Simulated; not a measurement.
**Geometry relaxation, with input and output: NiSi (part 1 of 2)**

- system: NiSi (Pnma, 8 atoms in the cell)
- method: DFT PBE, scalar-relativistic, plane waves, PAW, no spin polarisation

The structure derives from a Materials Project entry. It belongs to a series of runs on one base structure; here: film's bulk on the substrate's plane, third vector and atoms relaxed. Figures and captions count atoms from 1; the log counts them from 0 in places.

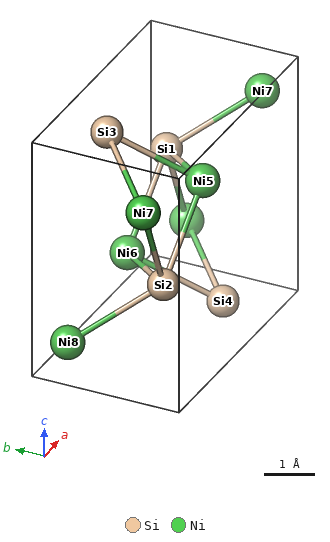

The starting structure (ball-and-stick view of the cell of the calculation, set on other vectors, seen at an oblique angle; atoms are numbered from 1 in the order of the input).

**Input**
```yaml
crystal:
  lattice:
    - [5.4700937548, 0.0, 0.0]
    - [0.0, 5.4700937548, 0.0]
    - [0.0, 0.0, 3.3101809603]
  atoms:
    - { symbol: Si, position: [0.8212591053, 0.4158896558, 0.75] }
    - { symbol: Si, position: [0.1787408947, 0.5841103442, 0.25] }
    - { symbol: Si, position: [0.3212591053, 0.0841103442, 0.75] }
    - { symbol: Si, position: [0.6787408947, 0.9158896558, 0.25] }
    - { symbol: Ni, position: [0.5082970129, 0.3115819787, 0.25] }
    - { symbol: Ni, position: [0.4917029871, 0.6884180213, 0.75] }
    - { symbol: Ni, position: [0.0082970129, 0.1884180213, 0.25] }
    - { symbol: Ni, position: [0.9917029871, 0.8115819787, 0.75] }
basis:
  ecutwfc: 420
kpoints:
  mp_grid: { grid: [7, 7, 10] }
hamiltonian:
  xc: pbe
scf:
  occupations: { method: gaussian, width: 0.1 }
output:
  forces: true
  stress: true
  eigenvalues: true
relax:
  adjacent_minimum: "off"
  f_tol: 0.01
  max_steps: 50
  cell: { fix: [a, b, gamma], stress_tol: 0.1 }
```

Launch command:
```bash
dft run input.yaml --threads 8 --pin off --max-ram 20480MiB --backend cpu --events-out ev --progress --plain --runs-dir out
```

**What the program printed**
```
Engine: dft, x86_64-unknown-linux-gnu
Pseudopotentials: kind: paw
Pseudopotential: Si, paw, valence charge 4, recommended cutoff 420 eV (normal), Si.paw
Pseudopotential: Ni, paw, valence charge 18, recommended cutoff 420 eV (normal), Ni.paw
Functional definition: PBE
  parameter kappa = 0.804
  parameter beta = 0.06672455060314922
  exchange = pbe_x(kappa = kappa, mu = beta*pi^2/3)
  correlation = pbe_c(beta = beta)
Crystal: 8 atoms, lattice volume = 99.047 Å³
Basis set: ecut = 420 eV, 1911 PW (Γ), exchange–correlation on 80×80×48 points (8 copies of the dense FFT grid, shifted against one another)
Bands: 53, of which v1, the nominal top of the filled ones, is band 44 counted from 1 (43 counted from 0)
Symmetry: 8 space group operations
Space group: Pnma (ITA 62), of the structure as read, at distance tolerance 4.6e-5 Å
k-points: 96 of 490
Non-local potential: Si, projectors of the file, l = 0: 2, l = 1: 2, l = 2: 2
Non-local potential: Ni, projectors of the file, l = 0: 3, l = 1: 2, l = 2: 3, l = 3: 1
PAW form: soft (Blöchl's): semilocal exchange-correlation on the pseudo side does not see the compensation charge
PAW one-centre angular grid: Si, 110 points (default); XC on 64 Gauss nodes
PAW one-centre angular grid: Ni, 590 points (default); XC on 64 Gauss nodes
Initial density: superposition of atomic densities (neutral atoms: chi_scale 0, normalization atom), corrected by the library's trained network
Initial wavefunctions: pseudopotential atomic-orbital guess
Functional: x = pbe(κ = 0.804, μ = 0.2195149727645171), c = pbe(β = 0.06672455060314922)
SCF iter   1: F=—  HF=-25905.968585 eV  |F-HF|=—  |Δ(HF+E_count)|=         —  Δρ=2.31e-3  dr2=1.79e-3  ethr=1.77e-3  ⟨swp⟩=7.2  Hψ=19842  notcnv=0  defer=12
preconditioner: auto → Kerker (q_TF=auto, 2.675 Å⁻¹)  [metal: Δε(μ)=0.026 eV  Ē_g=6.868 eV  σ=0.100 eV  W_gap=0.15  n_scr=38 (ndim 8)  ℏωp=27.9 eV  f_vac=0.000  D(μ)=1.61/eV (n_scr^D=8)]
SCF iter   2: F=—  HF=-25905.969281 eV  |F-HF|=—  |Δ(HF+E_count)|=   6.96e-4  Δρ=1.49e-3  dr2=8.75e-4  ethr=2.04e-6  ⟨swp⟩=2.0  Hψ=10041  notcnv=0  defer=14
SCF iter   3: F=—  HF=-25905.969572 eV  |F-HF|=—  |Δ(HF+E_count)|=   2.91e-4  Δρ=5.13e-4  dr2=1.21e-4  ethr=9.94e-7  ⟨swp⟩=2.7  Hψ=7672  notcnv=0  defer=14
SCF iter   4: F=—  HF=-25905.969619 eV  |F-HF|=—  |Δ(HF+E_count)|=   4.68e-5  Δρ=1.76e-4  dr2=1.99e-5  ethr=1.37e-7  ⟨swp⟩=2.5  Hψ=7448  notcnv=0  defer=14
SCF iter   5: F=—  HF=-25905.969619 eV  |F-HF|=—  |Δ(HF+E_count)|=   4.61e-7  Δρ=1.04e-4  dr2=7.07e-6  ethr=2.26e-8  ⟨swp⟩=1.0  Hψ=4832  notcnv=0  defer=14
SCF iter   6: F=—  HF=-25905.969618 eV  |F-HF|=—  |Δ(HF+E_count)|=   7.66e-7  Δρ=1.82e-5  dr2=2.17e-7  ethr=8.03e-9  ⟨swp⟩=2.2  Hψ=6265  notcnv=0  defer=14
SCF iter   7: F=-25905.969618 eV  HF=-25905.969618 eV  |F-HF|=7.28e-9  |Δ(HF+E_count)|=   2.85e-8  Δρ=4.64e-6  dr2=1.49e-8  ethr=1.14e-10  ⟨swp⟩=8.3  Hψ=21215  notcnv=0
SCF 1 converged in 7 iterations: F = -25905.969618 eV  dr2 = 1.49e-8
  greatest PAW one-centre occupation: 1.000 electrons in one spin orbital (limit 2), on the Ni atom at site 7 (counted from 0), in its partial waves of l = 1
relax step   1: F+E_penalty+E_count = -25905.96961781 eV  Δ(F+E_penalty+E_count) = +0.000e0 eV  max|allowed force component| = 2.842e-1 eV/Å  Δτ_max = 0.0000 Å  P = -2.142 GPa  Ω = 99.047 Å³  fix = [a, b, gamma]  reactions: a -8.833, b +2.979 GPa  (7 SCF iters, dr2 threshold 1.00e-7 eV, accepted)
Crystal: 8 atoms, lattice volume = 98.725 Å³
Initial density: handed on by an earlier stage of this run
Initial wavefunctions: those handed on with the density
iter 1 solved again at ethr=3.04e-6 eV; its pass at ethr=3.10e-3 eV (dr2=2.68e-3 eV) is discarded
SCF iter   1: F=—  HF=-25905.981506 eV  |F-HF|=—  |Δ(HF+E_count)|=         —  Δρ=1.39e-3  dr2=2.66e-3  ethr=3.04e-6  ⟨swp⟩=2.0  Hψ=21579  notcnv=0
preconditioner: auto → Kerker (q_TF=auto, 2.676 Å⁻¹)  [metal: Δε(μ)=0.050 eV  Ē_g=6.892 eV  σ=0.100 eV  W_gap=0.27  n_scr=38 (ndim 8)  ℏωp=28.0 eV  f_vac=0.000  D(μ)=1.67/eV (n_scr^D=8)]
SCF iter   2: F=—  HF=-25905.981072 eV  |F-HF|=—  |Δ(HF+E_count)|=   4.34e-4  Δρ=8.03e-4  dr2=1.10e-3  ethr=3.03e-6  ⟨swp⟩=1.0  Hψ=5088  notcnv=0
SCF iter   3: F=—  HF=-25905.980750 eV  |F-HF|=—  |Δ(HF+E_count)|=   3.22e-4  Δρ=1.24e-4  dr2=1.62e-5  ethr=1.25e-6  ⟨swp⟩=2.0  Hψ=7584  notcnv=0
SCF iter   4: F=—  HF=-25905.980737 eV  |F-HF|=—  |Δ(HF+E_count)|=   1.34e-5  Δρ=3.74e-5  dr2=1.05e-6  ethr=1.84e-8  ⟨swp⟩=2.0  Hψ=7688  notcnv=0
iter 5 did not close the SCF: its close was put off for the readings that it lacked (scf_convergence_deferred on its scf_iter line)
SCF iter   5: F=-25905.980737 eV  HF=-25905.980737 eV  |F-HF|=2.99e-7  |Δ(HF+E_count)|=   6.76e-8  Δρ=2.27e-5  dr2=3.00e-7  ethr=1.19e-9  ⟨swp⟩=2.5  Hψ=9237  notcnv=0
SCF iter   6: F=-25905.980737 eV  HF=-25905.980737 eV  |F-HF|=3.08e-8  |Δ(HF+E_count)|=   4.43e-8  Δρ=7.30e-6  dr2=3.95e-8  ethr=3.41e-10  ⟨swp⟩=3.3  Hψ=17955  notcnv=0
SCF 2 converged in 6 iterations: F = -25905.980737 eV  dr2 = 3.95e-8
  greatest PAW one-centre occupation: 1.000 electrons in one spin orbital (limit 2), on the Ni atom at site 5 (counted from 0), in its partial waves of l = 1
relax step   2: F+E_penalty+E_count = -25905.98073686 eV  Δ(F+E_penalty+E_count) = -1.112e-2 eV  max|allowed force component| = 1.705e-1 eV/Å  Δτ_max = 0.0081 Å  P = -1.704 GPa  Ω = 98.725 Å³  energy of the carried Pulay correction = +9.261e-5 eV  fix = [a, b, gamma]  reactions: a -8.292, b +3.367 GPa  (6 SCF iters, dr2 threshold 8.00e-7 eV, accepted)
Crystal: 8 atoms, lattice volume = 98.388 Å³
iter 1 solved again at ethr=7.69e-6 eV; its pass at ethr=3.10e-3 eV (dr2=6.76e-3 eV) is discarded
SCF iter   1: F=—  HF=-25905.989697 eV  |F-HF|=—  |Δ(HF+E_count)|=         —  Δρ=2.13e-3  dr2=6.77e-3  ethr=7.69e-6  ⟨swp⟩=2.0  Hψ=21684  notcnv=0
preconditioner: auto → Kerker (q_TF=auto, 2.678 Å⁻¹)  [metal: Δε(μ)=0.052 eV  Ē_g=6.914 eV  σ=0.100 eV  W_gap=0.29  n_scr=38 (ndim 8)  ℏωp=28.0 eV  f_vac=0.000  D(μ)=1.82/eV (n_scr^D=8)]
SCF iter   2: F=—  HF=-25905.988486 eV  |F-HF|=—  |Δ(HF+E_count)|=   1.21e-3  Δρ=1.24e-3  dr2=2.76e-3  ethr=7.69e-6  ⟨swp⟩=1.0  Hψ=5088  notcnv=0
SCF iter   3: F=—  HF=-25905.987634 eV  |F-HF|=—  |Δ(HF+E_count)|=   8.52e-4  Δρ=1.82e-4  dr2=4.15e-5  ethr=3.14e-6  ⟨swp⟩=2.0  Hψ=7589  notcnv=0
SCF iter   4: F=—  HF=-25905.987625 eV  |F-HF|=—  |Δ(HF+E_count)|=   8.63e-6  Δρ=5.13e-5  dr2=2.11e-6  ethr=4.72e-8  ⟨swp⟩=2.0  Hψ=7855  notcnv=0
iter 5 did not close the SCF: its close was put off for the readings that it lacked (scf_convergence_deferred on its scf_iter line)
SCF iter   5: F=-25905.987625 eV  HF=-25905.987625 eV  |F-HF|=2.11e-7  |Δ(HF+E_count)|=   2.24e-7  Δρ=1.98e-5  dr2=3.15e-7  ethr=2.40e-9  ⟨swp⟩=2.5  Hψ=9207  notcnv=0
SCF iter   6: F=-25905.987625 eV  HF=-25905.987625 eV  |F-HF|=6.02e-8  |Δ(HF+E_count)|=   1.25e-8  Δρ=9.85e-6  dr2=5.30e-8  ethr=3.58e-10  ⟨swp⟩=3.7  Hψ=19818  notcnv=0
SCF 3 converged in 6 iterations: F = -25905.987625 eV  dr2 = 5.30e-8
relax step   3: F+E_penalty+E_count = -25905.98762481 eV  Δ(F+E_penalty+E_count) = -6.888e-3 eV  max|allowed force component| = 1.349e-2 eV/Å  Δτ_max = 0.0129 Å  P = -1.145 GPa  Ω = 98.388 Å³  energy of the carried Pulay correction = +1.903e-4 eV  fix = [a, b, gamma]  reactions: a -7.408, b +4.047 GPa  (6 SCF iters, dr2 threshold 8.00e-7 eV, accepted)
Crystal: 8 atoms, lattice volume = 98.370 Å³
iter 1 solved again at ethr=3.40e-8 eV; its pass at ethr=3.10e-3 eV (dr2=2.99e-5 eV) is discarded
SCF iter   1: F=—  HF=-25905.987701 eV  |F-HF|=—  |Δ(HF+E_count)|=         —  Δρ=1.79e-4  dr2=2.94e-5  ethr=3.40e-8  ⟨swp⟩=2.3  Hψ=20491  notcnv=0
preconditioner: auto → Kerker (q_TF=auto, 2.678 Å⁻¹)  [metal: Δε(μ)=0.059 eV  Ē_g=6.912 eV  σ=0.100 eV  W_gap=0.32  n_scr=38 (ndim 8)  ℏωp=28.0 eV  f_vac=0.000  D(μ)=1.83/eV (n_scr^D=8)]
SCF iter   2: F=—  HF=-25905.987701 eV  |F-HF|=—  |Δ(HF+E_count)|=   4.35e-7  Δρ=1.01e-4  dr2=1.14e-5  ethr=3.35e-8  ⟨swp⟩=1.0  Hψ=5088  notcnv=0
SCF iter   3: F=—  HF=-25905.987696 eV  |F-HF|=—  |Δ(HF+E_count)|=   5.83e-6  Δρ=1.87e-5  dr2=3.33e-7  ethr=1.29e-8  ⟨swp⟩=2.0  Hψ=7553  notcnv=0
SCF iter   4: F=—  HF=-25905.987695 eV  |F-HF|=—  |Δ(HF+E_count)|=   6.88e-8  Δρ=8.35e-6  dr2=4.19e-8  ethr=3.79e-10  ⟨swp⟩=2.0  Hψ=8150  notcnv=0
iter 5 did not close the SCF: its close was put off for the readings that it lacked (scf_convergence_deferred on its scf_iter line)
SCF iter   5: F=-25905.987695 eV  HF=-25905.987695 eV  |F-HF|=1.40e-9  |Δ(HF+E_count)|=   7.22e-9  Δρ=2.08e-6  dr2=3.49e-9  ethr=4.76e-11  ⟨swp⟩=2.0  Hψ=7297  notcnv=0
SCF iter   6: F=-25905.987695 eV  HF=-25905.987695 eV  |F-HF|=7.28e-11  |Δ(HF+E_count)|=  1.64e-10  Δρ=5.55e-7  dr2=2.87e-10  ethr=3.97e-12  ⟨swp⟩=2.1  Hψ=15892  notcnv=0
SCF 4 converged in 6 iterations: F = -25905.987695 eV  dr2 = 2.87e-10
relax step   4: F+E_penalty+E_count = -25905.98769547 eV  Δ(F+E_penalty+E_count) = -7.066e-5 eV  max|allowed force component| = 2.099e-3 eV/Å  Δτ_max = 0.0014 Å  P = -1.123 GPa  Ω = 98.370 Å³  energy of the carried Pulay correction = +1.954e-4 eV  fix = [a, b, gamma]  reactions: a -7.423, b +4.026 GPa  (6 SCF iters, dr2 threshold 1.14e-8 eV, accepted)
Initial wavefunctions: pseudopotential atomic-orbital guess (no wavefunctions were taken with the density)
iter 1 solved again at ethr=4.82e-7 eV; its pass at ethr=3.10e-3 eV (dr2=4.25e-4 eV) is discarded
SCF iter   1: F=—  HF=-25905.987518 eV  |F-HF|=—  |Δ(HF+E_count)|=         —  Δρ=8.59e-6  dr2=9.31e-9  ethr=4.82e-7  ⟨swp⟩=3.0  Hψ=30858  notcnv=0
eigensolver tolerance schedule: the retry pair's looser diagonalisation over-reported the residual by 45580.53 of it (diagonalisation noise at an unbounded share of the residual, at the tolerance the schedule requests for it); recorded, not acted on — ethr = c·dr2/N_el stays at c = 1.0e-1
preconditioner: auto → Kerker (q_TF=auto, 2.678 Å⁻¹)  [metal: Δε(μ)=0.058 eV  Ē_g=6.912 eV  σ=0.100 eV  W_gap=0.32  n_scr=38 (ndim 8)  ℏωp=28.0 eV  f_vac=0.000  D(μ)=1.83/eV (n_scr^D=8)]
SCF iter   2: F=—  HF=-25905.987527 eV  |F-HF|=—  |Δ(HF+E_count)|=   9.37e-6  Δρ=5.72e-6  dr2=1.48e-8  ethr=1.06e-11  ⟨swp⟩=3.7  Hψ=13683  notcnv=0
SCF iter   3: F=—  HF=-25905.987527 eV  |F-HF|=—  |Δ(HF+E_count)|=   6.34e-9  Δρ=1.44e-6  dr2=9.47e-10  ethr=1.06e-11  ⟨swp⟩=2.7  Hψ=7906  notcnv=0
iter 4 did not close the SCF: its close was put off for the readings that it lacked (scf_convergence_deferred on its scf_iter line)
SCF iter   4: F=-25905.987527 eV  HF=-25905.987527 eV  |F-HF|=2.55e-11  |Δ(HF+E_count)|=  6.00e-10  Δρ=2.86e-7  dr2=2.67e-11  ethr=1.08e-12  ⟨swp⟩=2.0  Hψ=7270  notcnv=0
iter 5 did not close the SCF: its close was put off for the readings that it lacked (scf_convergence_deferred on its scf_iter line)
SCF iter   5: F=-25905.987527 eV  HF=-25905.987527 eV  |F-HF|=7.28e-12  |Δ(HF+E_count)|=  4.00e-11  Δρ=7.01e-8  dr2=3.00e-12  ethr=1.00e-12  ⟨swp⟩=1.0  Hψ=5088  notcnv=0
iter 6 did not close the SCF: its close was put off for the readings that it lacked (scf_convergence_deferred on its scf_iter line)
SCF iter   6: F=-25905.987527 eV  HF=-25905.987527 eV  |F-HF|=7.28e-12  |Δ(HF+E_count)|=    0.00e0  Δρ=1.62e-8  dr2=2.43e-13  ethr=1.00e-12  ⟨swp⟩=1.0  Hψ=5088  notcnv=0
iter 7 did not close the SCF: its close was put off for the readings that it lacked (scf_convergence_deferred on its scf_iter line)
SCF iter   7: F=-25905.987527 eV  HF=-25905.987527 eV  |F-HF|=3.64e-12  |Δ(HF+E_count)|=  3.64e-12  Δρ=4.89e-9  dr2=2.15e-14  ethr=1.00e-12  ⟨swp⟩=1.0  Hψ=5088  notcnv=0
SCF iter   8: F=-25905.987527 eV  HF=-25905.987527 eV  |F-HF|=3.64e-12  |Δ(HF+E_count)|=  3.64e-12  Δρ=1.52e-9  dr2=2.41e-15  ethr=1.00e-12  ⟨swp⟩=2.1  Hψ=11002  notcnv=0
SCF 5 converged in 8 iterations: F = -25905.987527 eV  dr2 = 2.41e-15
relax step   5: F+E_penalty+E_count = -25905.98752749 eV  Δ(F+E_penalty+E_count) = +1.680e-4 eV  max|allowed force component| = 2.102e-3 eV/Å  Δτ_max = 0.0000 Å  P = -1.124 GPa  Ω = 98.370 Å³  fix = [a, b, gamma]  reactions: a -7.423, b +4.028 GPa  stress off target by 2.41e-2 GPa on what of the cell is left free  SCF on the basis re-selected at this cell (its energy is not comparable with the rows above)  (8 SCF iters)
```

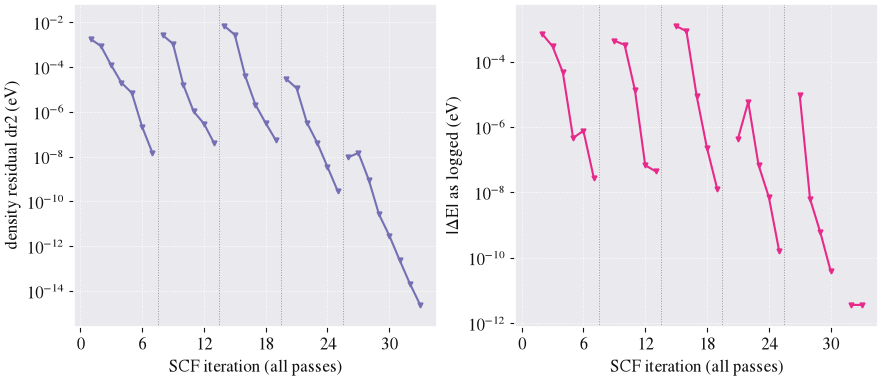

Convergence of the self-consistent field: density residual dr2 and size of the energy change against the SCF iteration. The dotted lines part the SCF passes of the relaxation: geometry steps, rejected trials and re-solves on a re-selected basis. The 5 passes take 6 to 8 iterations each, 33 in all.

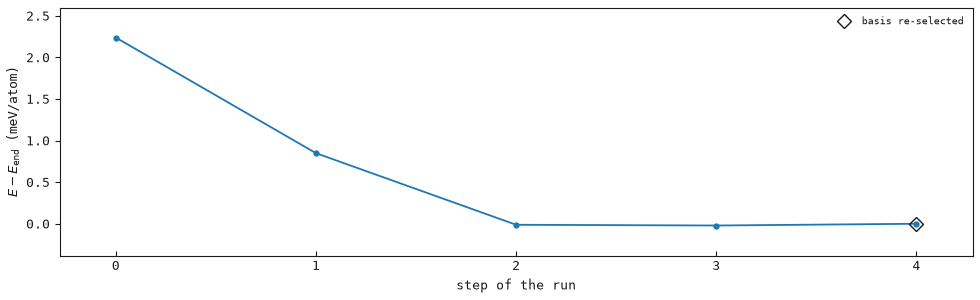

Progress of the relaxation, step by step (the first geometry is step 0 here and step 1 in the log).

Timing: the PBE cell relaxation behind this (8 atoms in its input) needed 13 s on 8 threads of Intel Xeon 6975P-C (Granite Rapids), with a peak memory of 0.86 GiB. The host was shared, so the time is rough. The program was a development build.
